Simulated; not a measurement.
# Geometry relaxation, with input and output: NiTe$_{2}$ (part 1 of 3)

System: NiTe$_{2}$ (P-3m1, 3 atoms in the cell).
Method: DFT, PBE, plane waves, PAW, spin-polarised.

The structure derives from an entry of the Crystallography Open Database. Figures and captions count atoms from 1; the log counts them from 0 in places.

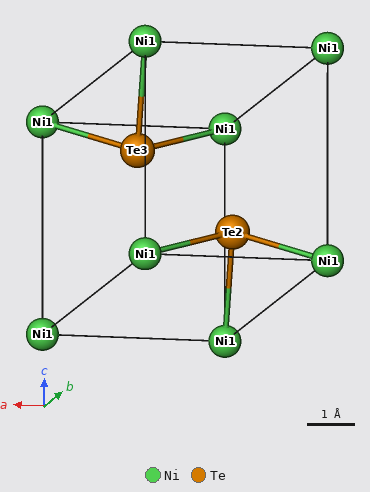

**Figure 1.** The input geometry (ball-and-stick view of the cell of the calculation, seen at an oblique angle; atoms are numbered from 1 in the order of the input).

## The input
```yaml
crystal:
  lattice:
    - [3.9613302781, 0.0, 0.0]
    - [-1.980665139, 3.4306126536, 0.0]
    - [0.0, 0.0, 5.4346455537]
  atoms:
    - { symbol: Ni, position: [0.0, 0.0, 0.0], spin: 1.5 }
    - { symbol: Te, position: [0.3333333333, 0.6666666667, 0.25] }
    - { symbol: Te, position: [0.6666666667, 0.3333333333, 0.75] }
magnetization:
  spin_polarized: true
kpoints:
  mp_grid: { grid: [10, 10, 6] }
scf:
  occupations: { method: fermi_dirac, width: 0.05 }
  algorithm: density_mixing
  eigensolver: { kind: davidson }
hamiltonian:
  xc: pbe
  pseudopotentials: { kind: paw }
output:
  forces: true
  stress: true
  efg: { contact_densities: true }
relax:
  f_tol: 0.005
  max_steps: 80
  cell: {}
```

Run as:
```bash
dft run input.yaml --threads 1 --pin off --max-ram 6144MiB --backend cpu --events-out ev --progress --plain --runs-dir out
```

## Log
```
Te: output.efg is read without spin–orbit coupling, which moves field gradients at and beside such atoms by some per cent and up to a factor of two; PAW files take it under magnetization.noncollinear and magnetization.spin_orbit
Engine: dft, x86_64-unknown-linux-gnu
Pseudopotentials: kind: paw
Pseudopotential: Ni, paw, valence charge 18, recommended cutoff 420 eV (normal), Ni.paw
Pseudopotential: Te, paw, valence charge 16, recommended cutoff 420 eV (normal), Te.paw
Functional definition: PBE
  parameter kappa = 0.804
  parameter beta = 0.06672455060314922
  exchange = pbe_x(kappa = kappa, mu = beta*pi^2/3)
  correlation = pbe_c(beta = beta)
Crystal: 3 atoms, lattice volume = 73.856 Å³
Basis set: ecut = 420 eV, 1471 PW (Γ), exchange–correlation on 54×54×80 points (8 copies of the dense FFT grid, shifted against one another)
Bands: 31, of which v1, the nominal top of the filled ones, is band 25 counted from 1 (24 counted from 0)
Symmetry: 12 space group operations
Space group: P-3m1 (ITA 164), of the structure as read, at distance tolerance 4.2e-5 Å
Magnetic group: BNS 164.85 (UNI 1315), of the structure as read, at distance tolerance 4.2e-5 Å
k-points: 72 of 600
Non-local potential: Ni, projectors of the file, l = 0: 3, l = 1: 2, l = 2: 3, l = 3: 1
Non-local potential: Te, projectors of the file, l = 0: 2, l = 1: 2, l = 2: 2, l = 3: 2
PAW form: soft (Blöchl's): semilocal exchange-correlation on the pseudo side does not see the compensation charge
PAW one-centre angular grid: Ni, 590 points (default); XC on 64 Gauss nodes
PAW one-centre angular grid: Te, 590 points (default); XC on 64 Gauss nodes
Initial density: superposition of atomic densities (chi_scale 0.1, normalization cell)
Starting moments: Σ|m| = 1.5 μB on 1 of 3 sites
Initial wavefunctions: pseudopotential atomic-orbital guess
Functional: x = pbe(κ = 0.804, μ = 0.2195149727645171), c = pbe(β = 0.06672455060314922)
iter 1 solved again at ethr=2.73e-3 eV; its pass at ethr=1.00e-1 eV (dr2=1.37e0 eV) is discarded
SCF iter   1: F=—  HF=-19798.177789 eV  |F-HF|=—  |Δ(HF+E_count)|=         —  Δρ=4.98e-2 (↑1.94e-2 ↓4.98e-2)  dr2=1.52e0  dr2_m=6.71e-1  M=0.587 μB ∫|m|=1.066 μB  β_m=0.30  ethr=2.73e-3  ⟨swp⟩=4.9  Hψ=22611  notcnv=0
Mixer restart at iter 1: flushing history
preconditioner: auto → Kerker (q_TF=auto, 2.557 Å⁻¹)  [metal: Δε(μ)=0.006 eV  Ē_g=8.420 eV  σ=0.050 eV  W_gap=0.03  n_scr=22 (ndim 8)  ℏωp=20.3 eV  f_vac=0.009  D(μ)=1.64/eV (n_scr^D=8)]
spin=Collinear: Kerker preconditioning applied to the charge; magnetization (m = ρ↑ − ρ↓) channel mixes plain (no charge-response kernel on spin).
SCF iter   2: F=—  HF=-19799.052774 eV  |F-HF|=—  |Δ(HF+E_count)|=   8.75e-1  Δρ=3.99e-2 (↑2.05e-2 ↓3.99e-2)  dr2=1.05e0  dr2_m=5.28e-1  M=0.512 μB ∫|m|=0.953 μB  β_m=0.50  ethr=2.73e-3  ⟨swp⟩=2.4  Hψ=9031  notcnv=0  defer=1
SCF iter   3: F=—  HF=-19800.248538 eV  |F-HF|=—  |Δ(HF+E_count)|=    1.20e0  Δρ=3.41e-2 (↑3.76e-3 ↓3.41e-2)  dr2=1.16e0  dr2_m=1.68e-1  M=0.294 μB ∫|m|=0.504 μB  β_m=0.57  ethr=2.09e-3  ⟨swp⟩=4.0  Hψ=10689  notcnv=0  defer=30
SCF iter   4: F=—  HF=-19799.671047 eV  |F-HF|=—  |Δ(HF+E_count)|=   5.77e-1  Δρ=2.34e-2 (↑2.34e-2 ↓2.02e-2)  dr2=6.74e-1  dr2_m=3.38e-2  M=0.015 μB ∫|m|=0.153 μB  β_m=0.64  ethr=2.09e-3  ⟨swp⟩=4.5  Hψ=12922  notcnv=0  defer=22
SCF iter   5: F=—  HF=-19800.104328 eV  |F-HF|=—  |Δ(HF+E_count)|=   4.33e-1  Δρ=1.97e-2 (↑1.97e-2 ↓1.45e-2)  dr2=5.71e-1  dr2_m=9.00e-3  M=0.052 μB ∫|m|=0.147 μB  β_m=0.82  ethr=1.35e-3  ⟨swp⟩=2.7  Hψ=9096  notcnv=0
SCF iter   6: F=—  HF=-19800.220998 eV  |F-HF|=—  |Δ(HF+E_count)|=   1.17e-1  Δρ=8.01e-3 (↑8.01e-3 ↓5.53e-3)  dr2=1.06e-1  dr2_m=1.94e-3  M=0.047 μB ∫|m|=0.077 μB  β_m=0.79  ethr=1.14e-3  ⟨swp⟩=3.6  Hψ=9931  notcnv=0
iter 7 solved again at ethr=4.86e-6 eV; its pass at ethr=2.13e-4 eV (dr2=2.43e-3 eV) is discarded
SCF iter   7: F=—  HF=-19800.226414 eV  |F-HF|=—  |Δ(HF+E_count)|=         —  Δρ=1.73e-3 (↑1.73e-3 ↓6.76e-4)  dr2=2.59e-3  dr2_m=7.23e-4  M=0.021 μB ∫|m|=0.030 μB  β_m=0.79  ethr=4.86e-6  ⟨swp⟩=3.1  Hψ=20369  notcnv=0  defer=5
Mixer restart at iter 7: flushing history
SCF iter   8: F=—  HF=-19800.226939 eV  |F-HF|=—  |Δ(HF+E_count)|=   5.25e-4  Δρ=2.76e-3 (↑1.44e-3 ↓2.76e-3)  dr2=7.47e-3  dr2_m=3.21e-4  M=0.011 μB ∫|m|=0.017 μB  β_m=0.41  ethr=4.86e-6  ⟨swp⟩=4.1  Hψ=11530  notcnv=0  recentre
SCF iter   9: F=—  HF=-19800.226398 eV  |F-HF|=—  |Δ(HF+E_count)|=   5.41e-4  Δρ=1.46e-3 (↑1.46e-3 ↓4.06e-4)  dr2=1.63e-3  dr2_m=4.17e-4  M=0.014 μB ∫|m|=0.021 μB  β_m=0.13  ethr=4.86e-6  ⟨swp⟩=4.1  Hψ=11416  notcnv=0
SCF iter  10: F=—  HF=-19800.226117 eV  |F-HF|=—  |Δ(HF+E_count)|=   2.81e-4  Δρ=8.41e-4 (↑5.39e-4 ↓8.41e-4)  dr2=1.28e-4  dr2_m=3.08e-4  M=0.011 μB ∫|m|=0.016 μB  β_m=0.35  ethr=3.26e-6  ⟨swp⟩=3.0  Hψ=8752  notcnv=0  defer=1
SCF iter  11: F=—  HF=-19800.226192 eV  |F-HF|=—  |Δ(HF+E_count)|=   7.50e-5  Δρ=2.40e-4 (↑2.40e-4 ↓1.23e-4)  dr2=1.64e-5  dr2_m=1.39e-5  M=-0.000 μB ∫|m|=0.002 μB  β_m=0.53  ethr=2.56e-7  ⟨swp⟩=3.7  Hψ=10606  notcnv=0
SCF iter  12: F=—  HF=-19800.226191 eV  |F-HF|=—  |Δ(HF+E_count)|=   1.61e-6  Δρ=7.42e-5 (↑6.15e-5 ↓7.42e-5)  dr2=3.94e-6  dr2_m=8.71e-7  M=-0.001 μB ∫|m|=0.001 μB  β_m=0.72  ethr=3.28e-8  ⟨swp⟩=3.0  Hψ=10651  notcnv=0
SCF iter  13: F=—  HF=-19800.226193 eV  |F-HF|=—  |Δ(HF+E_count)|=   2.41e-6  Δρ=6.19e-5 (↑4.07e-5 ↓6.19e-5)  dr2=5.54e-6  dr2_m=1.06e-7  M=-0.000 μB ∫|m|=0.000 μB  β_m=0.76  ethr=7.87e-9  ⟨swp⟩=3.5  Hψ=10507  notcnv=0
SCF iter  14: F=—  HF=-19800.226193 eV  |F-HF|=—  |Δ(HF+E_count)|=   1.78e-8  Δρ=2.45e-5 (↑1.38e-5 ↓2.45e-5)  dr2=9.61e-7  dr2_m=2.32e-8  M=-0.000 μB ∫|m|=0.000 μB  β_m=0.88  ethr=7.87e-9  ⟨swp⟩=3.1  Hψ=8462  notcnv=0
SCF iter  15: F=—  HF=-19800.226193 eV  |F-HF|=—  |Δ(HF+E_count)|=   7.86e-8  Δρ=1.10e-5 (↑1.10e-5 ↓6.50e-6)  dr2=2.03e-7  dr2_m=3.79e-9  M=-0.000 μB ∫|m|=0.000 μB  β_m=0.94  ethr=1.92e-9  ⟨swp⟩=4.0  Hψ=9744  notcnv=0
SCF iter  16: F=—  HF=-19800.226193 eV  |F-HF|=—  |Δ(HF+E_count)|=   1.72e-8  Δρ=6.86e-6 (↑4.34e-6 ↓6.86e-6)  dr2=7.15e-8  dr2_m=1.16e-9  M=0.000 μB ∫|m|=0.000 μB  β_m=0.88  ethr=4.06e-10  ⟨swp⟩=2.1  Hψ=8137  notcnv=0
SCF iter  17: F=—  HF=-19800.226193 eV  |F-HF|=—  |Δ(HF+E_count)|=   5.96e-9  Δρ=2.17e-6 (↑2.17e-6 ↓6.42e-7)  dr2=2.73e-9  dr2_m=1.10e-9  M=0.000 μB ∫|m|=0.000 μB  β_m=0.94  ethr=1.43e-10  ⟨swp⟩=3.8  Hψ=9283  notcnv=0
SCF iter  18: F=—  HF=-19800.226193 eV  |F-HF|=—  |Δ(HF+E_count)|=  8.66e-10  Δρ=6.84e-7 (↑6.84e-7 ↓4.74e-7)  dr2=8.38e-10  dr2_m=1.34e-11  M=0.000 μB ∫|m|=0.000 μB  β_m=0.97  ethr=5.46e-12  ⟨swp⟩=3.5  Hψ=9571  notcnv=0
SCF iter  19: F=-19800.226193 eV  HF=-19800.226193 eV  |F-HF|=2.00e-10  |Δ(HF+E_count)|=  1.24e-10  Δρ=3.04e-7 (↑2.05e-7 ↓3.04e-7)  dr2=2.03e-10  dr2_m=2.14e-12  M=0.000 μB ∫|m|=0.000 μB  ethr=1.68e-12  ⟨swp⟩=3.9  Hψ=9507  notcnv=0
WARN: the starting moments were not kept: the SCF closed with an absolute magnetisation of 2.0e-6 μB, where they sum to 1.5 μB in size (1 site). That is at most 0.1 of that sum. Measured as dr2_m measures the in/out step, that magnetisation stands 5.4e-12 eV from none, at or under the dr2_threshold of 1.0e-7 eV: it is no larger than a step whose dr2_m would equal this threshold. The system may hold no moment; this SCF shows only that its start led to no more than that. To try another start: raise the starting moments (crystal.atoms[].spin, magnetization.per_species, magnetization.initial_magnetization, or on a non-collinear deck that types none of these the spinor_matrix: blocks that start its atoms; where the total moment is fixed, keep their sum and leave initial_magnetization as it is; typed ones take the place of any that the run laid by itself, positive ones on a crystal's lanthanoids without a Hubbard term where scf.initial_density.shell_occupations: [] is typed) or, if the notice of its spin-set hold's release reads "site moments contracting" or "site moments show no strong build", lengthen the hold (scf.mixing.spin_hold: { on: { confirm: 4 } }). Each may lead to a state that holds a moment. A second SCF, from the converged charge density, with the starting moments and any scf.initial_density.shell_occupations laid on it anew, would have followed, and was not run: the deck does not ask for one (magnetization.retry_lost_moments is false, the default). To let it run, set magnetization.retry_lost_moments: true and run the deck again, where that key's refused combinations let it; where memory then withholds it, that run's warning says so.
SCF 1 converged in 19 iterations: F = -19800.226193 eV  dr2 = 2.03e-10
  Residual-converged pass: ⟨swp⟩=1.7  Hψ=4872  notcnv=0  max |occ|·‖R‖ = 6.7e-6 eV (tolerance 6.7e-6 eV)  dr2=2.03e-10  dr2_m=2.16e-12  dr2_onsite=6.76e-11  max |Δocc| = 1.6e-11
  greatest PAW one-centre occupation: 1.001 electrons in one spin orbital (limit 2), on the Ni atom at site 0 (counted from 0), in its partial waves of l = 1
relax step   1: F+E_penalty+E_count = -19800.22619301 eV  Δ(F+E_penalty+E_count) = +0.000e0 eV  max|allowed force component| = 5.111e-1 eV/Å  Δτ_max = 0.0000 Å  P = -4.324 GPa  Ω = 73.856 Å³  (19 SCF iters, dr2 threshold 1.00e-7 eV, accepted)
Crystal: 3 atoms, lattice volume = 68.457 Å³
Basis set: ecut = 420 eV, 1325 PW (Γ), exchange–correlation on 54×54×80 points (8 copies of the dense FFT grid, shifted against one another)
Initial density: handed on by an earlier stage of this run
Starting moments: Σ|m| = 1.5 μB on 1 of 3 sites; this step starts from the density that it was given
Initial wavefunctions: those handed on with the density
iter 1 solved again at ethr=3.68e-4 eV; its pass at ethr=1.00e-1 eV (dr2=1.84e-1 eV) is discarded
```

The run behind this (3 atoms in its input) took 2.8 min of wall time on one thread (processor not recorded). The program was a development build.
